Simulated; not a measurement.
RbCl: single-point calculation

The run: single-point calculation of RbCl (6 atoms in the cell). Method and program: DFT PBE, scalar-relativistic, plane waves, PAW, no spin polarisation.

The structure derives from a Materials Project entry. It belongs to a series of runs on one base structure; here: band edges sought over the zone. Figures and captions count atoms from 1; the log counts them from 0 in places.

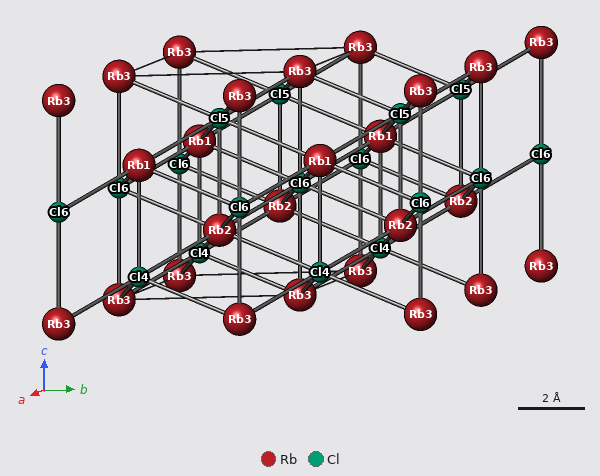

Fig. 1: The structure (ball-and-stick view of the cell of the calculation, repeated 2 × 2 × 1, seen slightly off an axis; atoms are numbered from 1 in the order of the input). Near neighbours in the crystal (not all of them lie inside the picture): Rb has 8 Cl at 3.46 Å; Cl has 8 Rb at 3.46 Å.

## The input
```yaml
crystal:
  lattice:
    - [0.0, -3.9978845794, 3.9978845794]
    - [-3.9978845794, 3.9978845794, 0.0]
    - [-3.9978845794, -3.9978845794, -3.9978845794]
  atoms:
    - { symbol: Rb, position: [0.6666666667, 0.3333333333, 0.6666666667] }
    - { symbol: Rb, position: [0.3333333333, 0.6666666667, 0.3333333333] }
    - { symbol: Rb, position: [1.0, 1.0, 1.0] }
    - { symbol: Cl, position: [0.6666666667, 0.3333333333, 0.1666666667] }
    - { symbol: Cl, position: [0.3333333333, 0.6666666667, 0.8333333333] }
    - { symbol: Cl, position: [0.0, 0.0, 0.5] }
basis:
  ecutwfc: 420
kpoints:
  mp_grid: { grid: [6, 6, 4] }
  band_path: { path: [VBM, CBM], npoints: 2 }
hamiltonian:
  xc: pbe
scf:
  occupations: { method: gaussian, width: 0.02 }
output:
  forces: true
  stress: true
  eigenvalues: true
checkpoint:
  read: start.run
  write: ck
  compress: false
  write_wavefunctions: false
  write_every: 100000
```

Run on 1 thread of Arm Neoverse N1, 98 GiB of memory available, shared host.

Command:
```bash
dft run input.yaml --threads 1 --pin off --max-ram 2560MiB --backend cpu --events-out ev --progress --plain --runs-dir out
```

## The program's output
```
Engine: dft, aarch64-unknown-linux-gnu
Pseudopotentials: kind: paw
Pseudopotential: Rb, paw, valence charge 9, recommended cutoff 420 eV (normal), Rb.paw
Pseudopotential: Cl, paw, valence charge 7, recommended cutoff 420 eV (normal), Cl.paw
Functional definition: PBE
  parameter kappa = 0.804
  parameter beta = 0.06672455060314922
  exchange = pbe_x(kappa = kappa, mu = beta*pi^2/3)
  correlation = pbe_c(beta = beta)
Crystal: 6 atoms, lattice volume = 191.696 Å³
Basis set: ecut = 420 eV, 3695 PW (Γ), exchange–correlation on 80×80×96 points (8 copies of the dense FFT grid, shifted against one another)
Bands: 30, of which v1, the nominal top of the filled ones, is band 24 counted from 1 (23 counted from 0)
Symmetry: 36 space group operations
Space group: Pm-3m (ITA 221), of the structure as read, at distance tolerance 5.8e-5 Å
k-points: 24 of 144
Non-local potential: Rb, projectors of the file, l = 0: 3, l = 1: 2, l = 2: 2
Non-local potential: Cl, projectors of the file, l = 0: 2, l = 1: 2, l = 2: 2
PAW form: soft (Blöchl's): semilocal exchange-correlation on the pseudo side does not see the compensation charge
PAW one-centre angular grid: Rb, 110 points (default); XC on 64 Gauss nodes
PAW one-centre angular grid: Cl, 110 points (default); XC on 64 Gauss nodes
Initial density: read from a saved state, or passed on in memory by an earlier SCF of this step, an earlier step, the calling program or the single point that the run made first
Initial wavefunctions: pseudopotential atomic-orbital guess
Functional: x = pbe(κ = 0.804, μ = 0.2195149727645171), c = pbe(β = 0.06672455060314922)
iter 1 solved again at ethr=1.67e-8 eV; its pass at ethr=3.10e-3 eV (dr2=8.00e-6 eV) is discarded
SCF iter   1: F=—  HF=-13051.927667 eV  |F-HF|=—  |Δ(HF+E_count)|=         —  Δρ=5.77e-7  dr2=3.41e-10  ethr=1.67e-8  ⟨swp⟩=4.8  Hψ=6710  notcnv=0
eigensolver tolerance schedule: the retry pair's looser diagonalisation over-reported the residual by 23486.51 of it (diagonalisation noise at 0.14 of the residual, at the tolerance the schedule requests for it); recorded, not acted on — ethr = c·dr2/N_el stays at c = 1.0e-1
preconditioner: auto → Resta (q_TF=auto, 2.166 Å⁻¹)  ε∞=2.8  [insulator: Δε(μ)=4.767 eV  Ē_g=12.935 eV  σ=0.020 eV  W_gap=1.00  n_scr=22 (ndim 8)  ℏωp=17.4 eV  f_vac=0.000  D(μ)=0.00/eV (n_scr^D=0)  ε∞_Penn≈2.8]
SCF iter   2: F=-13051.927667 eV  HF=-13051.927667 eV  |F-HF|=4.04e-10  |Δ(HF+E_count)|=   4.34e-8  Δρ=3.44e-7  dr2=8.08e-11  ethr=1.00e-12  ⟨swp⟩=7.6  Hψ=3147  notcnv=0
SCF 1 converged in 2 iterations: F = -13051.927667 eV  dr2 = 8.08e-11
  greatest PAW one-centre occupation: 0.973 electrons in one spin orbital (limit 2), on the Rb atom at site 2 (counted from 0), in its partial waves of l = 0
NSCF: frozen V_eff on 34 k-points
NSCF: frozen V_eff on 34 k-points
NSCF: frozen V_eff on 34 k-points
NSCF: frozen V_eff on 34 k-points
NSCF: frozen V_eff on 18 k-points
NSCF: frozen V_eff on 12 k-points
NSCF: frozen V_eff on 11 k-points
NSCF: frozen V_eff on 11 k-points
NSCF: frozen V_eff on 11 k-points
NSCF: frozen V_eff on 3 k-points
SCF converged after 2 iterations
Free energy (F): -13051.927667 eV
Harris-Foulkes:  -13051.927667 eV  (|F-HF|=4.04e-10)
Internal energy: -13051.927667 eV  (E = F + TS)
E sigma→0 (E₀):  -13051.927667 eV
Fermi energy:    4.636254 eV
--- Per-component energies (eV) ---
  E_band       = -280.141452
  E_kinetic    = 1063.245241
  E_local      = -2200.043010  (includes V_loc(G=0)·N_el)
  E_nonlocal   = 604.422320
  E_hartree    = 567.275449
  E_xc         = -716.238770
  E_vxc        = -780.784359  (∫ρ·V_xc dr)
  E_paw        = -9831.888963  (= ΣΔE_a)
  E_vpaw       = -101.532739  (= ΣTr[D̂ρ^β])
  E_aug_tail   = 0.000265  (compensation charges beyond the density's cutoff)
  E_ewald      = -2538.700199
  E_smearing   = -0.000000  (= −TS)
  E_closure    = -0.000000  (closes the sum)
  Σ components = -13051.927667   (vs F -13051.927667, Δ=0.00e0)
--- Forces (eV/Å), atoms counted from 1 ---
  atom   1  Rb    -0.00000000     0.00000000     0.00000000
  atom   2  Rb    -0.00000000    -0.00000000     0.00000000
  atom   3  Rb    -0.00000000     0.00000000     0.00000000
  atom   4  Cl     0.00000000     0.00000000    -0.00000000
  atom   5  Cl     0.00000000     0.00000000    -0.00000000
  atom   6  Cl     0.00000000     0.00000000    -0.00000000
  max |Σ_I F_I| component: 1.61e-25 eV/Å
--- Stress (GPa, compression-positive) ---
        0.048812       0.000022       0.000022
        0.000022       0.048812       0.000022
        0.000022       0.000022       0.048812
  P = ⅓ Tr σ = 0.0488 GPa (0.488 kbar)
--- Band table (eV; the first three rows and the last of 24) ---
  k-point 0: bands = ["-22.3865", "-22.3245", "-22.3245", "-10.0710", "-9.8886", "-9.8886", "-6.5403", "-6.5403", "-6.5403", "-6.5403", "-6.5330", "-6.5330", "-6.3155", "-6.3155", "-6.3155", "1.4102", "1.4102", "1.4102", "1.4102", "1.5226", "1.5226", "2.1567", "2.1567", "2.1567", "7.0197", "8.5199", "8.5199", "10.3194", "10.3194", "10.9231"]
  k-point 1: bands = ["-22.3807", "-22.3445", "-22.3102", "-10.0702", "-9.9803", "-9.8210", "-6.5934", "-6.5848", "-6.5848", "-6.4730", "-6.4730", "-6.4064", "-6.3383", "-6.3383", "-6.2983", "1.2140", "1.2140", "1.2849", "1.6000", "1.6627", "1.6627", "1.9555", "2.0869", "2.0869", "7.4889", "8.8141", "8.8141", "9.7228", "10.5108", "10.5108"]
  k-point 2: bands = ["-22.3651", "-22.3651", "-22.3051", "-10.0477", "-10.0477", "-9.7991", "-6.6000", "-6.6000", "-6.6000", "-6.3980", "-6.3980", "-6.3980", "-6.3980", "-6.3070", "-6.3070", "1.1394", "1.1394", "1.1394", "1.6790", "1.6790", "1.9054", "1.9054", "1.9054", "1.9054", "8.5330", "8.5330", "9.5868", "9.5868", "9.5868", "9.5868"]
  k-point 23: bands = ["-22.3441", "-22.3441", "-22.3441", "-10.0014", "-10.0014", "-10.0014", "-6.5849", "-6.5849", "-6.5849", "-6.3744", "-6.3744", "-6.3744", "-6.3458", "-6.3458", "-6.3458", "1.0942", "1.0942", "1.0942", "1.8111", "1.8111", "1.8111", "2.0011", "2.0011", "2.0011", "9.9195", "9.9195", "9.9195", "10.1268", "10.1268", "10.1268"]
```

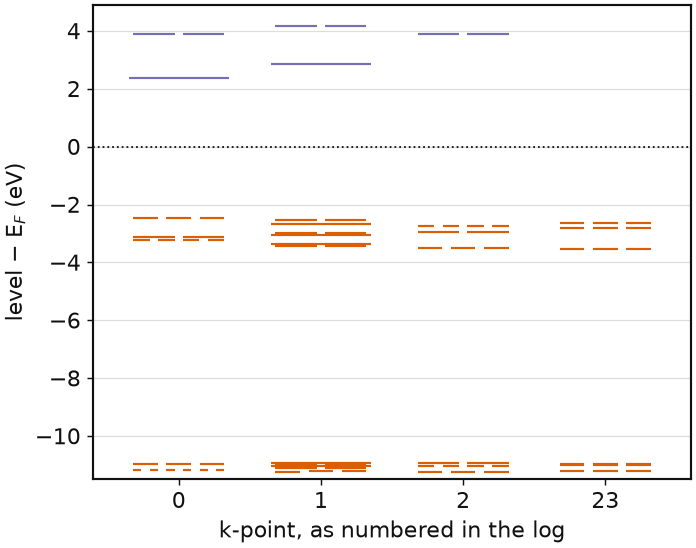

Fig. 2: Kohn–Sham levels near the Fermi level (dotted) at the few k-points that the log prints; levels within 0.02 eV of each other stand side by side. Among these points the highest filled and lowest empty levels are 4.86 eV apart; the gap on the full mesh, 4.77 eV, has an edge at a point that isn't printed.

## Key numbers

```tsv
quantity	value
outcome	converged
space group (tolerance 0.01 Å)	Pm-3m (221)
electrons treated	48
free energy	−13051.9277 eV
Fermi energy	4.636 eV
gap on the k-point mesh	4.77 eV
gap on the band path	4.77 eV
pressure	0.05 GPa
largest force (length of the vector)	under 0.001 eV/Å
wall time	46 s
peak memory	0.42 GiB
```
